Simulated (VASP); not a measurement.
# Lattice vibrations of TlGaSe2, part 3 of 4

Wanted: whether TlGaSe2 is dynamically stable, and its vibrational spectrum. The start is a cell from a database of measured crystal structures.

VASP 6.6.1; PBEsol; plane waves and PAW (Tl, Se, Ga).

So far. Step 2 (Relax the host): The run ended after 9 ionic steps, 0.123 eV below its first step, once forces and stress met EDIFFG = -0.02. Step 3 (Tight relaxation): The run ended after 5 ionic steps, 0.000 eV below its first step, once forces and stress met EDIFFG = -0.002.

## Step 5: Force constants in the supercell

System of this step: TlGaSe2. The structure is tetragonal, space group I4/mcm (No. 140). The conventional cell has a = 7.941 Å, b = 7.941 Å, c = 6.397 Å, α = 90.00°, β = 90.00°, γ = 90.00°. Nearest to Tl lie 2 Tl at 3.20 Å and 8 Se at 3.37 Å. Nearest to Se lie 2 Ga at 2.45 Å and 4 Tl at 3.37 Å. Nearest to Ga lie 4 Se at 2.45 Å. Farther neighbours and most contacts between anions are not listed.

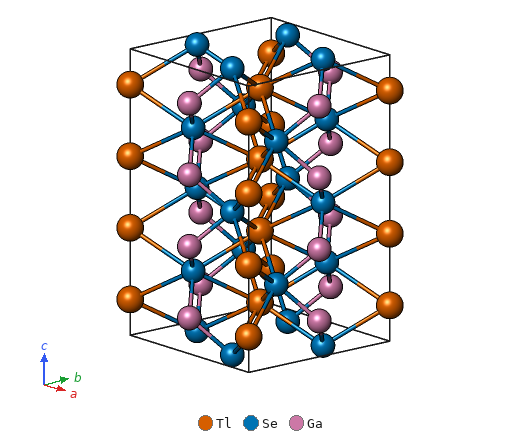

The cell of this step (thallium orange, selenium blue, gallium pink). Some periodic images of atoms are drawn too.

Each independent atom is moved by 0.015 Å both ways; the forces give the force constants out to half the supercell.

Contents of INCAR:

```
SYSTEM = TlGaSe2
PREC = Accurate
ENCUT = 350
EDIFF = 1E-07
NELM = 120
ISMEAR = 0
SIGMA = 0.05
LREAL = .FALSE.
ALGO = Fast
GGA = PS
LWAVE = .FALSE.
LCHARG = .FALSE.
KPAR = 4
IBRION = 6
NSW = 1
NFREE = 2
POTIM = 0.015
ISIF = 0
ADDGRID = .TRUE.
```

Contents of POSCAR:

```
TlGaSe2
1.0
    7.9406006322      0.0000000000      0.0000000000
    0.0000000000      7.9406006322      0.0000000000
    0.0000000000      0.0000000000     12.7930735992
Tl Se Ga
8 16 8
Direct
    0.0000000000      0.0000000000      0.1250000000
    0.0000000000      0.0000000000      0.6250000000
    0.5000000000      0.5000000000      0.3750000000
    0.5000000000      0.5000000000      0.8750000000
    0.0000000000      0.0000000000      0.3750000000
    0.0000000000      0.0000000000      0.8750000000
    0.5000000000      0.5000000000      0.6250000000
    0.5000000000      0.5000000000      0.1250000000
    0.1651017439      0.3348982561      0.0000000000
    0.1651017439      0.3348982561      0.5000000000
    0.6651017439      0.8348982561      0.2500000000
    0.6651017439      0.8348982561      0.7500000000
    0.8348982562      0.3348982561      0.2500000000
    0.8348982562      0.3348982561      0.7500000000
    0.3348982562      0.8348982561      0.5000000000
    0.3348982562      0.8348982561      0.0000000000
    0.3348982561      0.1651017439      0.2500000000
    0.3348982561      0.1651017439      0.7500000000
    0.8348982561      0.6651017439      0.5000000000
    0.8348982561      0.6651017439      0.0000000000
    0.6651017438      0.1651017438      0.0000000000
    0.6651017438      0.1651017438      0.5000000000
    0.1651017439      0.6651017438      0.2500000000
    0.1651017439      0.6651017438      0.7500000000
    0.0000000000      0.5000000000      0.1250000000
    0.0000000000      0.5000000000      0.6250000000
    0.5000000000      0.0000000000      0.3750000000
    0.5000000000      0.0000000000      0.8750000000
    0.5000000000      0.0000000000      0.1250000000
    0.5000000000      0.0000000000      0.6250000000
    0.0000000000      0.5000000000      0.3750000000
    0.0000000000      0.5000000000      0.8750000000
```

Contents of KPOINTS:

```
Automatic mesh
0
Gamma
2 2 2
0 0 0
```

PAW data sets: Tl, Se and Ga (PBE family, release 64).

Started as:

```bash
mpirun -np 4 vasp_std
```

The program printed:

```text
[banner, memory and clock lines left out]
running    4 mpi-ranks, on    1 nodes
 distrk:  each k-point on    1 cores,    4 groups
 distr:  one band on    1 cores,    1 groups

 POSCAR found type information on POSCAR TlSeGa
 POSCAR found :  3 types and      32 ions
|                                                                             |
|               ----> ADVICE to this user running VASP <----                  |
|                                                                             |
|     You have a (more or less) 'large supercell' and for larger cells it     |
|     might be more efficient to use real-space projection operators.         |
|     Therefore, try LREAL= Auto in the INCAR file.                           |
|     Mind: For very accurate calculation, you might also keep the            |
|     reciprocal projection scheme (i.e. LREAL=.FALSE.).                      |
|                                                                             |

 [... a notice as in an earlier step ...]

 LDA part: xc-table for (Slater+PW92), standard interpolation
 POSCAR, INCAR and KPOINTS ok, starting setup
 FFT: planning ... GRIDC
 FFT: planning ... GRID_SOFT
 FFT: planning ... GRID
 WAVECAR not read
 entering main loop
       N       E                     dE             d eps       ncg     rms          rms(c)
DAV:   1     0.936129291630E+03    0.93613E+03   -0.37906E+04  1068   0.954E+02
DAV:   2    -0.857731713681E+00   -0.93699E+03   -0.90399E+03  1327   0.192E+02
DAV:   3    -0.125306751972E+03   -0.12445E+03   -0.12267E+03  1386   0.850E+01
DAV:   4    -0.129959736897E+03   -0.46530E+01   -0.46217E+01  1256   0.178E+01
DAV:   5    -0.130241462603E+03   -0.28173E+00   -0.28146E+00  1559   0.410E+00    0.151E+01
RMM:   6    -0.127368156098E+03    0.28733E+01   -0.40919E+00  1074   0.386E+00    0.862E+00
RMM:   7    -0.127073920777E+03    0.29424E+00   -0.72798E+00  1099   0.458E+00    0.222E+00
RMM:   8    -0.127071023005E+03    0.28978E-02   -0.22153E+00  1072   0.316E+00    0.140E+00
RMM:   9    -0.126917800917E+03    0.15322E+00   -0.28264E-01  1072   0.136E+00    0.251E-01
RMM:  10    -0.126940237183E+03   -0.22436E-01   -0.23312E-01  1183   0.817E-01    0.435E-01
RMM:  11    -0.126929317606E+03    0.10920E-01   -0.30827E-02  1074   0.410E-01    0.130E-01
RMM:  12    -0.126929562310E+03   -0.24470E-03   -0.10422E-02  1216   0.209E-01    0.389E-02
RMM:  13    -0.126929670023E+03   -0.10771E-03   -0.22864E-03  1256   0.969E-02    0.360E-02
RMM:  14    -0.126929705072E+03   -0.35049E-04   -0.32027E-04  1202   0.424E-02    0.286E-02
RMM:  15    -0.126929746253E+03   -0.41181E-04   -0.17117E-04  1158   0.241E-02    0.318E-02
RMM:  16    -0.126929681928E+03    0.64325E-04   -0.14932E-04  1081   0.237E-02    0.354E-02
RMM:  17    -0.126929675905E+03    0.60234E-05   -0.82073E-05  1204   0.172E-02    0.142E-02
RMM:  18    -0.126929678685E+03   -0.27799E-05   -0.36153E-05  1259   0.107E-02    0.773E-03
RMM:  19    -0.126929677335E+03    0.13498E-05   -0.37910E-06  1090   0.468E-03    0.655E-03
RMM:  20    -0.126929676376E+03    0.95921E-06   -0.50214E-06  1065   0.424E-03    0.293E-03
RMM:  21    -0.126929676445E+03   -0.68710E-07   -0.30201E-06  1170   0.311E-03    0.946E-04
RMM:  22    -0.126929676415E+03    0.29730E-07   -0.28233E-07   748   0.132E-03
   1 F= -.12692968E+03 E0= -.12692965E+03  d E =-.536842E-04
 Found     6 degrees of freedom:
 Finite differences POTIM= 0.01500 DOF=   6
 bond charge predicted
       N       E                     dE             d eps       ncg     rms          rms(c)
DAV:   1    -0.126929446142E+03    0.23030E-03   -0.23428E-02  1574   0.309E-01    0.229E-02
RMM:   2    -0.126929519294E+03   -0.73152E-04   -0.10012E-03  1463   0.576E-02    0.104E-02
RMM:   3    -0.126929550604E+03   -0.31310E-04   -0.34968E-04  1910   0.282E-02    0.769E-03
RMM:   4    -0.126929549638E+03    0.96585E-06   -0.17556E-05  1481   0.880E-03    0.389E-03
RMM:   5    -0.126929550403E+03   -0.76552E-06   -0.79195E-06  1634   0.511E-03    0.268E-03
RMM:   6    -0.126929549855E+03    0.54853E-06   -0.31585E-06  1405   0.294E-03    0.908E-04
RMM:   7    -0.126929549916E+03   -0.60912E-07   -0.82720E-07  1232   0.153E-03
   2 F= -.12692955E+03 E0= -.12692952E+03  d E =-.536263E-04
[... from here on, the cycles between the ionic steps are left out ...]
   3 F= -.12692955E+03 E0= -.12692952E+03  d E =-.536236E-04
   4 F= -.12692934E+03 E0= -.12692932E+03  d E =-.531632E-04
   5 F= -.12692934E+03 E0= -.12692932E+03  d E =-.531642E-04
   6 F= -.12692877E+03 E0= -.12692874E+03  d E =-.552146E-04
   7 F= -.12692924E+03 E0= -.12692921E+03  d E =-.522041E-04
   8 F= -.12692896E+03 E0= -.12692893E+03  d E =-.537650E-04
   9 F= -.12692896E+03 E0= -.12692893E+03  d E =-.537691E-04
  10 F= -.12692881E+03 E0= -.12692878E+03  d E =-.537381E-04
  11 F= -.12692881E+03 E0= -.12692878E+03  d E =-.537385E-04
  12 F= -.12692835E+03 E0= -.12692833E+03  d E =-.540494E-04
 Finite differences progress:
  Degree of freedom:   6/  6
  Displacement:        1/  2
  Total:              11/ 12
 bond charge predicted
       N       E                     dE             d eps       ncg     rms          rms(c)
DAV:   1    -0.126928231632E+03    0.12055E-03   -0.10798E-01  1106   0.739E-01    0.227E-01
RMM:   2    -0.126928356923E+03   -0.12529E-03   -0.63283E-03  1079   0.181E-01    0.741E-02
RMM:   3    -0.126928372913E+03   -0.15990E-04   -0.14053E-03  1282   0.734E-02    0.383E-02
RMM:   4    -0.126928348704E+03    0.24209E-04   -0.17960E-04  1109   0.327E-02    0.121E-02
RMM:   5    -0.126928352646E+03   -0.39422E-05   -0.61600E-05  1240   0.176E-02    0.729E-03
RMM:   6    -0.126928352148E+03    0.49872E-06   -0.15156E-05  1194   0.763E-03    0.319E-03
RMM:   7    -0.126928352071E+03    0.76579E-07   -0.20880E-06  1075   0.357E-03    0.893E-04
RMM:   8    -0.126928352112E+03   -0.41317E-07   -0.49877E-07   804   0.160E-03
  13 F= -.12692835E+03 E0= -.12692833E+03  d E =-.540514E-04
 Finite differences progress:
  Degree of freedom:   6/  6
  Displacement:        2/  2
  Total:              12/ 12
```

Elapsed: 80 min, on 4 MPI ranks of AMD EPYC 7R43, shared host; peak memory 3.9 GiB; 5.3 h of CPU time.

[end of part 3 of 4]

[Lines on the potential files, build, host, timing and source positions are cut from VASP's logs without a mark.]

[Logs are printed without paths, hosts, clocks, repeated set-up lines and the standing remarks that a program may print on its own settings, such as how far it seeks lower states.]

[Hosts, paths, dates, database ids (printed as entryN), source tags and the programs' standing remarks are cut or masked in the printed files.]

[Runs that stopped without an error message from VASP are left out.]
